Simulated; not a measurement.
# GaAs (F-43m): a volume series of phonon spectra

Wanted: mode Grüneisen parameters of GaAs and a free-energy fit over volumes.

Measurements to reproduce:
- volume expansion coefficient 16.2 1e-6/K, heat capacity C_P per formula unit 46.8 J/mol/K and bulk modulus 74.8 GPa near room temperature (given in “High-Throughput Prediction of Finite-Temperature Properties using the Quasi-Harmonic Approximation”, 2016, arXiv:1603.06924)

Main program and level: unnamed code; DFT LDA, scalar-relativistic, plane waves, PAW.

### Step 1. Set-up

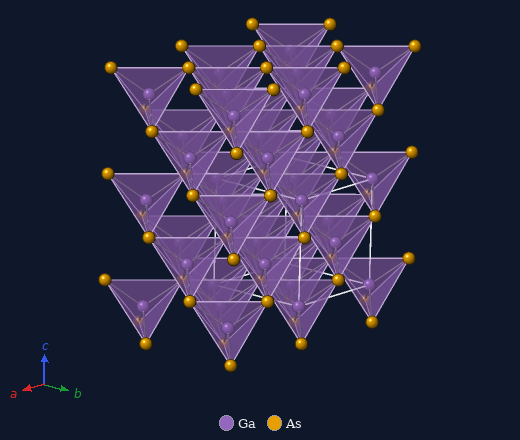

Start, viewed from a free direction; gallium purple, arsenic orange. 2×1×2 cells are drawn. This picture shows the conventional cell, with its axes. Some periodic images of atoms are drawn too.

### Step 2. A first coarse run

A cheap single point shows whether the cell is a metal or an insulator and how far it is from rest; that sets the k-mesh and the occupations of what follows.

Contents of input.yaml:

```yaml
crystal:
  lattice:
    - [0.0, 2.82685, 2.82685]
    - [2.82685, 0.0, 2.82685]
    - [2.82685, 2.82685, 0.0]
  atoms:
    - { symbol: Ga, position: [0.0, 0.0, 0.0] }
    - { symbol: As, position: [0.25, 0.25, 0.25] }
kpoints:
  mp_grid: { grid: [6, 6, 6] }
hamiltonian:
  xc: lda
scf:
  occupations: { method: gaussian, width: 0.1 }
output:
  forces: true
  stress: true
  eigenvalues: true
```

Started as:

```sh
> dft run input.yaml --threads 4 --pin off --max-ram 16384MiB --backend cpu --events-out ev --progress --plain --runs-dir out
```

Numbers of over 12 decimals in the logs are rounded to 6 here.

Output:

```text
Engine: dft, x86_64-unknown-linux-gnu
Pseudopotentials: kind: paw
Pseudopotential: Ga, paw, valence charge 13, recommended cutoff 420 eV (normal), Ga.paw
Pseudopotential: As, paw, valence charge 15, recommended cutoff 420 eV (normal), As.paw
Functional definition: SPW92
  exchange = slater_x
  correlation = pw_c
Crystal: 2 atoms, lattice volume = 45.179 Å³
Basis set: ecut = 420 eV, 893 PW (Γ)
Bands: 18, of which v1, the nominal top of the filled ones, is band 14 counted from 1 (13 counted from 0)
Symmetry: 24 space group operations
Space group: F-43m (ITA 216), of the structure as read, at distance tolerance 3.6e-5 Å
k-points: 16 of 216 (time reversal used)
Non-local potential: Ga, projectors of the file, l = 0: 2, l = 1: 2, l = 2: 3, l = 3: 1
Non-local potential: As, projectors of the file, l = 0: 2, l = 1: 2, l = 2: 3, l = 3: 1
PAW form: soft (Blöchl's): semilocal exchange-correlation on the pseudo side does not see the compensation charge
PAW frozen core: Ga, regenerated for the run's functional, and the local potential with it (the file was generated under x = pbe(κ = 0.804, μ = 0.219515), c = pbe(β = 0.066725))
PAW frozen core: As, regenerated for the run's functional, and the local potential with it (the file was generated under x = pbe(κ = 0.804, μ = 0.219515), c = pbe(β = 0.066725))
PAW one-centre angular grid: Ga, 590 points (default); XC on 64 Gauss nodes
PAW one-centre angular grid: As, 590 points (default); XC on 64 Gauss nodes
Initial density: superposition of atomic densities (neutral atoms: chi_scale 0, normalization atom), corrected by the library's trained network
Initial wavefunctions: pseudopotential atomic-orbital guess
Functional: x = slater, c = lda
SCF iter   1: F=—  HF=-8481.265389 eV  |F-HF|=—  |Δ(HF+E_count)|=         —  Δρ=4.66e-3  dr2=6.02e-3  ethr=1.77e-3  ⟨swp⟩=5.2  Hψ=1342  notcnv=0
preconditioner: auto → none  [insulator: Δε(μ)=0.256 eV  Ē_g=15.464 eV  σ=0.100 eV  W_gap=0.92  n_scr=14 (ndim 8)  ℏωp=23.4 eV  f_vac=0.086  D(μ)=0.03/eV (n_scr^D=0)  ε∞_Penn≈3.3]
SCF iter   2: F=—  HF=-8481.262746 eV  |F-HF|=—  |Δ(HF+E_count)|=   2.64e-3  Δρ=2.35e-3  dr2=9.40e-4  ethr=2.15e-5  ⟨swp⟩=2.3  Hψ=630  notcnv=0
SCF iter   3: F=—  HF=-8481.262692 eV  |F-HF|=—  |Δ(HF+E_count)|=   5.43e-5  Δρ=6.31e-4  dr2=1.77e-4  ethr=3.36e-6  ⟨swp⟩=2.0  Hψ=426  notcnv=0
SCF iter   4: F=—  HF=-8481.262612 eV  |F-HF|=—  |Δ(HF+E_count)|=   8.03e-5  Δρ=2.31e-4  dr2=1.06e-5  ethr=6.33e-7  ⟨swp⟩=2.0  Hψ=430  notcnv=0
SCF iter   5: F=—  HF=-8481.262608 eV  |F-HF|=—  |Δ(HF+E_count)|=   3.55e-6  Δρ=1.51e-5  dr2=1.01e-7  ethr=3.77e-8  ⟨swp⟩=2.0  Hψ=368  notcnv=0
SCF iter   6: F=-8481.262608 eV  HF=-8481.262608 eV  |F-HF|=2.79e-9  |Δ(HF+E_count)|=   1.41e-8  Δρ=3.56e-6  dr2=3.04e-9  ethr=3.57e-10  ⟨swp⟩=4.8  Hψ=1157  notcnv=0
SCF 1 converged in 6 iterations: F = -8481.262608 eV  dr2 = 3.04e-9
  greatest PAW one-centre occupation: 0.999 electrons in one spin orbital (limit 2), on the As atom at site 1 (counted from 0), in its partial waves of l = 2
SCF converged after 6 iterations
Free energy (F): -8481.262608 eV
Harris-Foulkes:  -8481.262608 eV  (|F-HF|=2.79e-9)
Internal energy: -8481.262483 eV  (E = F + TS)
E sigma→0 (E₀):  -8481.262546 eV
Entropy (-TS):   -0.000125 eV (-0.062 meV/atom)
Fermi energy:    8.036150 eV
--- Per-component energies (eV) ---
  E_band       = -323.586383
  E_kinetic    = 220.254256
  E_local      = -3927.327370  (includes V_loc(G=0)·N_el)
  E_nonlocal   = -238.474475
  E_hartree    = 1973.998507
  E_xc         = -147.866394
  E_vxc        = -138.330442  (∫ρ·V_xc dr)
  E_paw        = -3666.922786  (= ΣΔE_a)
  E_vpaw       = -187.705530  (= ΣTr[D̂ρ^β])
  E_aug_tail   = -0.000146  (compensation charges beyond the density's cutoff)
  E_ewald      = -2698.727786
  E_core_change = 3.803710  (= ΣΔE_core)
  E_smearing   = -0.000125  (= −TS)
  E_closure    = 0.000000  (closes the sum)
  Σ components = -8481.262608   (vs F -8481.262608, Δ=0.00e0)
--- Forces (eV/Å), atoms counted from 1 ---
  atom   1  Ga     0.00000000     0.00000000     0.00000000
  atom   2  As    -0.00000000     0.00000000     0.00000000
  max |Σ_I F_I| component: 2.38e-16 eV/Å
--- Stress (GPa, compression-positive) ---
       -1.918356      -0.000000       0.000000
        0.000000      -1.918356       0.000000
       -0.000000       0.000000      -1.918356
  P = ⅓ Tr σ = -1.9184 GPa (-19.184 kbar)
--- Band table (eV; the first three rows and the last of 16) ---
  k-point 0: bands = [... 10 lower, -4.9044, 7.8797, 7.8797, 7.8797, 8.1597, 11.5588, 11.5588, 11.5588]
  k-point 1: bands = [... 10 lower, -4.5851, 5.0947, 7.4968, 7.4968, 9.3597, 12.1060, 12.1060, 12.4479]
  k-point 2: bands = [... 10 lower, -3.7606, 2.4399, 6.9495, 6.9495, 8.9393, 12.5264, 12.5265, 14.9652]
  k-point 15: bands = [... 10 lower, -2.3681, 1.1352, 4.5136, 4.6546, 11.0504, 11.2398, 14.8856, 15.1926]
```

The job ended after 1.4 s (4 threads of AMD EPYC 9R14 (Zen 4), shared host; peak memory 0.34 GiB; 1.9 s of CPU time).

Numbers from this step:

```
pressure          : -1.918 GPa
volume per atom   : 22.59 Å³
gap on the k-mesh : 0.2800 eV
```

The start is under -1.9 GPa at this level and looks like an insulator or semiconductor on this mesh.

### Step 3. Finding the static equilibrium

Phonons are second derivatives about a minimum, so cell and atoms are relaxed first, inside the symmetry of the start.

input.yaml, the sections that differ from step 2:

```yaml
kpoints:
  mp_grid: { grid: [12, 12, 12] }
scf:
  occupations: { method: gaussian, width: 0.01 }
relax:
  adjacent_minimum: "off"
  f_tol: 0.005
  max_steps: 80
  cell: { stress_tol: 0.05 }
# crystal, hamiltonian, output: as in step 2
```

Output:

```text
[...]
Crystal: 2 atoms, lattice volume = 45.179 Å³
Basis set: ecut = 420 eV, 893 PW (Γ)
Bands: 18, of which v1, the nominal top of the filled ones, is band 14 counted from 1 (13 counted from 0)
Symmetry: 24 space group operations
[...]
k-points: 72 of 1728 (time reversal used)
[...]
SCF iter   1: F=—  HF=-8481.293474 eV  |F-HF|=—  |Δ(HF+E_count)|=         —  Δρ=5.25e-3  dr2=8.39e-3  ethr=1.77e-3  ⟨swp⟩=6.0  Hψ=6090  notcnv=0
[...]
SCF iter   6: F=-8481.290361 eV  HF=-8481.290361 eV  |F-HF|=4.05e-9  |Δ(HF+E_count)|=  2.38e-10  Δρ=4.44e-6  dr2=4.46e-9  ethr=3.51e-10  ⟨swp⟩=2.9  Hψ=4822  notcnv=0
SCF 1 converged in 6 iterations: F = -8481.290361 eV  dr2 = 4.46e-9
[...]
relax step   1: F+E_penalty+E_count = -8481.29036125 eV  Δ(F+E_penalty+E_count) = +0.000e0 eV  max|allowed force component| = 1.214e-16 eV/Å  Δτ_max = 0.0000 Å  P = -1.877 GPa  Ω = 45.179 Å³  (6 SCF iters, dr2 threshold 1.00e-7 eV, accepted)
Crystal: 2 atoms, lattice volume = 44.191 Å³
Basis set: ecut = 420 eV, 869 PW (Γ)
[...]
iter 1 solved again at ethr=1.88e-6 eV; its pass at ethr=3.10e-3 eV (dr2=5.26e-4 eV) is discarded
[...]
SCF iter   5: F=-8481.297507 eV  HF=-8481.297507 eV  |F-HF|=5.91e-8  |Δ(HF+E_count)|=   1.04e-8  Δρ=9.59e-6  dr2=3.04e-8  ethr=7.14e-10  ⟨swp⟩=5.0  Hψ=5687  notcnv=0
SCF 2 converged in 5 iterations: F = -8481.297507 eV  dr2 = 3.04e-8
relax step   2: F+E_penalty+E_count = -8481.29750656 eV  Δ(F+E_penalty+E_count) = -7.145e-3 eV  max|allowed force component| = 3.527e-17 eV/Å  Δτ_max = 0.0000 Å  P = -0.351 GPa  Ω = 44.191 Å³  energy of the carried Pulay correction = +1.785e-4 eV  (5 SCF iters, dr2 threshold 2.00e-7 eV, accepted)
Crystal: 2 atoms, lattice volume = 43.970 Å³
[...]
SCF iter   4: F=-8481.297779 eV  HF=-8481.297779 eV  |F-HF|=8.62e-9  |Δ(HF+E_count)|=   1.52e-7  Δρ=8.36e-6  dr2=1.37e-8  ethr=7.14e-10  ⟨swp⟩=5.0  Hψ=5956  notcnv=0
SCF 3 converged in 4 iterations: F = -8481.297779 eV  dr2 = 1.37e-8
relax step   3: F+E_penalty+E_count = -8481.29777892 eV  Δ(F+E_penalty+E_count) = -2.724e-4 eV  max|allowed force component| = 5.157e-17 eV/Å  Δτ_max = 0.0000 Å  P = +0.018 GPa  Ω = 43.970 Å³  energy of the carried Pulay correction = +2.190e-4 eV  (4 SCF iters, dr2 threshold 2.00e-7 eV, accepted)
[...]
SCF iter   1: F=—  HF=-8481.297564 eV  |F-HF|=—  |Δ(HF+E_count)|=         —  Δρ=2.12e-5  dr2=6.87e-8  ethr=3.07e-7  ⟨swp⟩=2.9  Hψ=9167  notcnv=0
eigensolver tolerance schedule: the retry pair's looser diagonalisation over-reported the residual by 1248.12 of it (diagonalisation noise at 0.14 of the residual, at the tolerance the schedule requests for it); recorded, not acted on — ethr = c·dr2/N_el stays at c = 1.0e-1
[...]
SCF iter   2: F=—  HF=-8481.297563 eV  |F-HF|=—  |Δ(HF+E_count)|=   1.02e-6  Δρ=1.77e-5  dr2=6.53e-8  ethr=2.46e-10  ⟨swp⟩=2.1  Hψ=2346  notcnv=0
[...]
SCF iter   6: F=-8481.297563 eV  HF=-8481.297563 eV  |F-HF|=3.64e-12  |Δ(HF+E_count)|=  3.64e-12  Δρ=6.12e-8  dr2=5.76e-13  ethr=1.00e-12  ⟨swp⟩=5.0  Hψ=5501  notcnv=0
SCF 4 converged in 6 iterations: F = -8481.297563 eV  dr2 = 5.76e-13
relax step   4: F+E_penalty+E_count = -8481.29756294 eV  Δ(F+E_penalty+E_count) = +2.160e-4 eV  max|allowed force component| = 4.756e-17 eV/Å  Δτ_max = 0.0000 Å  P = +0.017 GPa  Ω = 43.970 Å³  stress off target by 1.73e-2 GPa  SCF on the basis re-selected at this cell (its energy is not comparable with the rows above)  (6 SCF iters)
basis re-selected at this cell: Δ(F+E_penalty+E_count) = +2.160e-4 eV, ΔP = -0.001 GPa vs the last step (what re-selecting the basis moved, of the pressure what is left beyond the Pulay correction that the steps carried, after the strain that the cell walked since its last selection, with what the two solves' SCF thresholds leave and, on support functions, any second-order correction that the steps lacked; it is no m [...]
SCF converged after 6 iterations
Free energy (F): -8481.297563 eV
[...]
Internal energy: -8481.297563 eV  (E = F + TS)
E sigma→0 (E₀):  -8481.297563 eV
Fermi energy:    8.486661 eV
[...]
--- Stress (GPa, compression-positive) ---
        0.017272       0.000000       0.000000
        0.000000       0.017272       0.000000
        0.000000       0.000000       0.017272
  P = ⅓ Tr σ = 0.0173 GPa (0.173 kbar)
--- Band table (eV; the first three rows and the last of 72) ---
  k-point 0: bands = [... 10 lower, -4.7379, 8.2423, 8.2423, 8.2423, 8.7308, 11.9378, 11.9378, 11.9378]
  k-point 1: bands = [... 10 lower, -4.6528, 6.9893, 8.1229, 8.1229, 9.5894, 12.0918, 12.1129, 12.1129]
  k-point 2: bands = [... 10 lower, -4.4053, 5.4536, 7.8440, 7.8440, 9.8389, 12.5023, 12.5023, 12.9032]
  k-point 71: bands = [... 10 lower, -2.0625, 1.4400, 4.5583, 4.7491, 12.8959, 12.9051, 13.6316, 14.2113]
--- Relaxed structure (3 steps of the walk, 3 accepted, 1 SCFs on fresh bases) ---
  F+E_penalty+E_count = -8481.29756294 eV   max|allowed force component| = 4.756e-17 eV/Å   (the final SCF, on the basis selected at the relaxed cell)
  cell:  # Å, volume = 43.9700 Å³
    - [0, 2.801402, 2.801402]
    - [2.801402, 0, 2.801402]
    - [2.801402, 2.801402, 0]
  atoms:
    - { symbol: Ga, position: [0, 0, 0] }
    - { symbol: As, position: [0.25, 0.25, 0.25] }
```

Elapsed: 3.3 s, on 4 threads; peak memory 0.48 GiB; 12 s of CPU time.

Relaxation path:

```
step  energy less that of the first step (eV)  largest force component (eV/Å)  pressure (GPa)  volume (Å³)
   1                                   0.0000                          0.0000           -1.88        45.18
   2                                  -0.0071                          0.0000           -0.35        44.19
   3                                  -0.0074                          0.0000            0.02        43.97
  4*                                  -0.0072                          0.0000            0.02        43.97
```

Relaxation steps marked * repeat the geometry before them on a plane-wave basis chosen anew for their cell, so energy and pressure can jump there.

The run keeps the 24 symmetry operations that it works with, so distortions that break them were not tested.

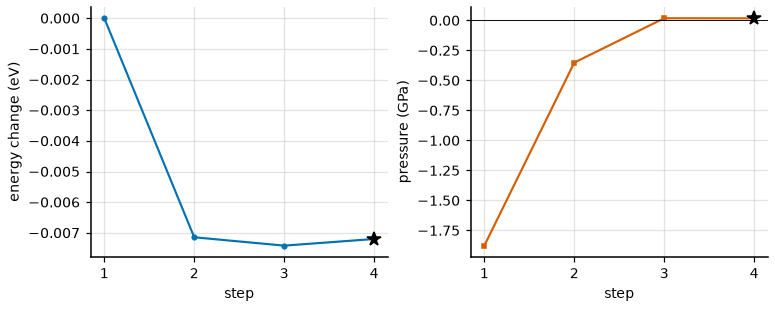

Energy and pressure along the relaxation. Stars mark steps on a basis chosen anew.

```
conventional cell, symmetrised  before  after  change
                         a (Å)   5.654  5.603  -0.9 %
                         b (Å)   5.654  5.603  -0.9 %
                         c (Å)   5.654  5.603  -0.9 %
              volume (Å³/atom)   22.59  21.98  -2.7 %
```

The relaxed structure:

```
Ga As
1.0
     0.00000    2.80140    2.80140
     2.80140    0.00000    2.80140
     2.80140    2.80140    0.00000
Ga As
1 1
Direct
  0.00000 0.00000 0.00000
  0.25000 0.25000 0.25000
```

This step gave:

```yaml
pressure: 0.01727 GPa
gap_on_the_k_mesh: 0.4886 eV
volume_per_atom: 21.98 Å³
```

The relaxation ends with a pressure of 0.02 GPa.

### Step 4. Relaxing to small residual forces and stress

The thresholds are tightened for a last relaxation ahead of the phonons, and where mesh or smearing change with them the cell follows.

Contents of input.yaml:

```yaml
crystal:
  lattice:
    - [0.0, 2.8014019413, 2.8014019413]
    - [2.8014019413, 0.0, 2.8014019413]
    - [2.8014019413, 2.8014019413, 0.0]
  atoms:
    - { symbol: Ga, position: [0.0, 0.0, 0.0] }
    - { symbol: As, position: [0.25, 0.25, 0.25] }
kpoints:
  mp_grid: { grid: [12, 12, 12] }
hamiltonian:
  xc: lda
scf:
  occupations: { method: fixed }
output:
  forces: true
  stress: true
  eigenvalues: true
  write_density: true
  write_potential: true
  elf: true
  volumetric_format: npy
relax:
  adjacent_minimum: "off"
  f_tol: 0.001
  max_steps: 60
  cell: { stress_tol: 0.01 }
```

Output:

```text
[...]
Crystal: 2 atoms, lattice volume = 43.970 Å³
Basis set: ecut = 420 eV, 869 PW (Γ)
Bands: 18, of which v1, the nominal top of the filled ones, is band 14 counted from 1 (13 counted from 0)
Symmetry: 24 space group operations
[...]
k-points: 72 of 1728 (time reversal used)
[...]
SCF iter   1: F=—  HF=-8481.300778 eV  |F-HF|=—  |Δ(HF+E_count)|=         —  Δρ=5.20e-3  dr2=7.71e-3  ethr=1.77e-3  ⟨swp⟩=4.7  Hψ=5470  notcnv=0  defer=121
[...]
SCF iter   6: F=-8481.297563 eV  HF=-8481.297563 eV  |F-HF|=4.69e-9  |Δ(HF+E_count)|=   8.32e-9  Δρ=4.50e-6  dr2=4.72e-9  ethr=3.08e-10  ⟨swp⟩=7.4  Hψ=9047  notcnv=0
SCF 1 converged in 6 iterations: F = -8481.297563 eV  dr2 = 4.72e-9
[...]
relax step   1: F+E_penalty+E_count = -8481.29756294 eV  Δ(F+E_penalty+E_count) = +0.000e0 eV  max|allowed force component| = 1.330e-16 eV/Å  Δτ_max = 0.0000 Å  P = +0.017 GPa  Ω = 43.970 Å³  (6 SCF iters, dr2 threshold 1.00e-7 eV, accepted)
Crystal: 2 atoms, lattice volume = 43.978 Å³
[...]
SCF iter   3: F=-8481.297562 eV  HF=-8481.297562 eV  |F-HF|=4.58e-10  |Δ(HF+E_count)|=  9.09e-11  Δρ=1.34e-6  dr2=5.63e-10  ethr=2.65e-12  ⟨swp⟩=6.1  Hψ=6561  notcnv=0
SCF 2 converged in 3 iterations: F = -8481.297562 eV  dr2 = 5.63e-10
relax step   2: F+E_penalty+E_count = -8481.29756191 eV  Δ(F+E_penalty+E_count) = +1.022e-6 eV  max|allowed force component| = 3.766e-17 eV/Å  Δτ_max = 0.0000 Å  P = +0.004 GPa  Ω = 43.978 Å³  energy of the carried Pulay correction = -1.553e-6 eV  (3 SCF iters, dr2 threshold 7.41e-10 eV, accepted)
[...]
SCF iter   6: F=-8481.297562 eV  HF=-8481.297562 eV  |F-HF|=1.82e-12  |Δ(HF+E_count)|=  1.82e-12  Δρ=2.77e-8  dr2=1.64e-13  ethr=1.00e-12  ⟨swp⟩=6.1  Hψ=6042  notcnv=0
SCF 3 converged in 6 iterations: F = -8481.297562 eV  dr2 = 1.64e-13
relax step   3: F+E_penalty+E_count = -8481.29756191 eV  Δ(F+E_penalty+E_count) = -3.565e-10 eV  max|allowed force component| = 4.698e-17 eV/Å  Δτ_max = 0.0000 Å  P = +0.004 GPa  Ω = 43.978 Å³  stress off target by 3.57e-3 GPa  SCF on the basis re-selected at this cell (its energy is not comparable with the rows above)  (6 SCF iters)
basis re-selected at this cell: Δ(F+E_penalty+E_count) = -3.565e-10 eV, ΔP = +0.000 GPa vs the last step (what re-selecting the basis moved, of the pressure what is left beyond the Pulay correction that the steps carried, after the strain that the cell walked since its last selection, with what the two solves' SCF thresholds leave and, on support functions, any second-order correction that the steps lacked; it is no  [...]
SCF converged after 6 iterations
Free energy (F): -8481.297562 eV
[...]
Internal energy: -8481.297562 eV  (E = F + TS)
E sigma→0 (E₀):  -8481.297562 eV
Fermi energy:    8.239670 eV
[...]
--- Stress (GPa, compression-positive) ---
        0.003572       0.000000       0.000000
        0.000000       0.003572       0.000000
        0.000000       0.000000       0.003572
  P = ⅓ Tr σ = 0.0036 GPa (0.036 kbar)
--- Band table (eV; the first three rows and the last of 72) ---
  k-point 0: bands = [... 10 lower, -4.7391, 8.2397, 8.2397, 8.2397, 8.7269, 11.9351, 11.9351, 11.9351]
  k-point 1: bands = [... 10 lower, -4.6541, 6.9865, 8.1204, 8.1204, 9.5858, 12.0890, 12.1103, 12.1103]
  k-point 2: bands = [... 10 lower, -4.4066, 5.4511, 7.8415, 7.8415, 9.8356, 12.4995, 12.4995, 12.9000]
  k-point 71: bands = [... 10 lower, -2.0646, 1.4382, 4.5567, 4.7474, 12.8932, 12.9016, 13.6284, 14.2086]
--- Relaxed structure (2 steps of the walk, 2 accepted, 1 SCFs on fresh bases) ---
[...]
cell:  # Å, volume = 43.9781 Å³
    - [0, 2.801575, 2.801575]
    - [2.801575, 0, 2.801575]
    - [2.801575, 2.801575, 0]
  atoms:
    - { symbol: Ga, position: [0, 0, 0] }
    - { symbol: As, position: [0.250000, 0.250000, 0.250000] }
```

The job ended after 2.5 s (4 threads; peak memory 0.48 GiB; 8.9 s of CPU time).

Little changed from the start: no atom moved by 0.005 Å and no cell edge by 0.1 %.

This step gave:

```yaml
pressure: 0.003572 GPa
gap_on_the_k_mesh: 0.4872 eV
volume_per_atom: 21.99 Å³
```

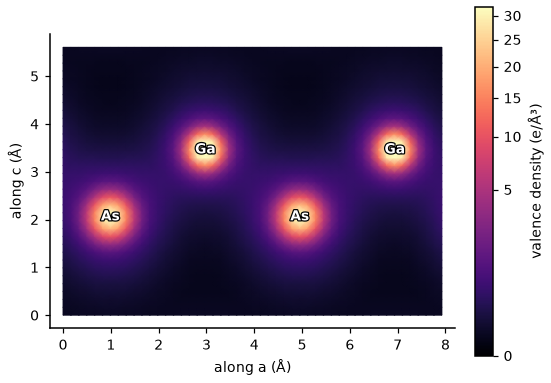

Valence density in the ac plane of a cell with a along [110], b along [-110] and c along [001] of the cube at fractional y = 0.000, with atoms of Ga and As within 0.2 Å of it. It is the smooth field of the valence electrons, not physical close to the nuclei. The map starts off the cell's origin, so that atoms lie inside it. The colour scale is stretched toward low values.

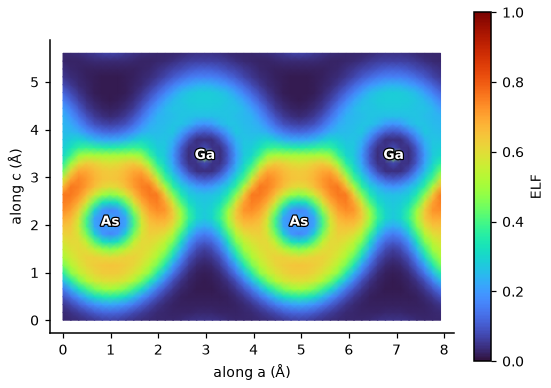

ELF in the ac plane of a cell with a along [110], b along [-110] and c along [001] of the cube at fractional y = 0.000, with atoms of Ga and As within 0.2 Å of it. It is the smooth field of the valence electrons, not physical close to the nuclei. The map starts off the cell's origin, so that atoms lie inside it.

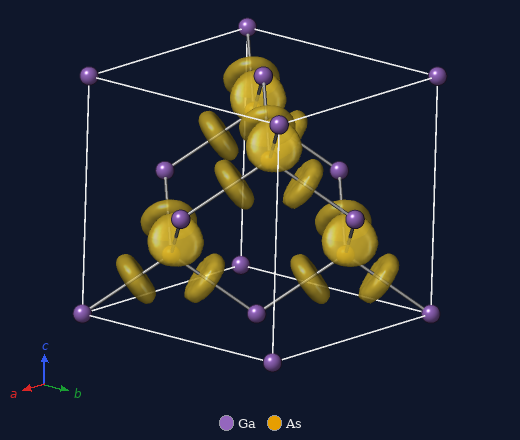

Surface of ELF = 0.68. Bonds to atoms that aren't drawn are left out.

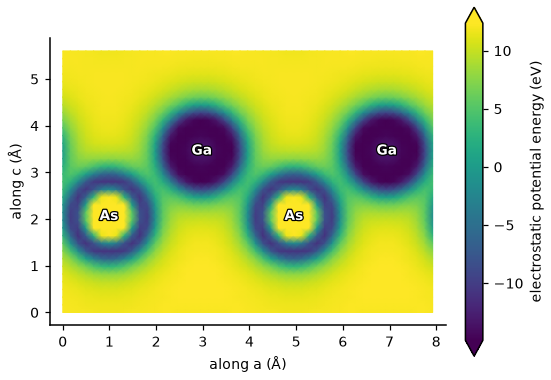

Electrostatic potential energy in the ac plane of a cell with a along [110], b along [-110] and c along [001] of the cube at fractional y = 0.000, with atoms of Ga and As within 0.2 Å of it. With pseudopotentials it is smooth inside the atoms' cores, unlike the true potential. The map starts off the cell's origin, so that atoms lie inside it.

The residual pressure is 0.0036 GPa, small enough for phonons.

[end of part 1 of 4]

[Logs are printed without paths, hosts, clocks, repeated set-up lines and the standing remarks that a program may print on its own settings, such as how far it seeks lower states.]

[Hosts, paths, dates, database ids (printed as entryN), source tags and the programs' standing remarks are cut or masked in the printed files.]

[A step with changed settings may run another functional than the one named; its input shows which.]

[Of the runs on displaced cells, only some may be shown.]
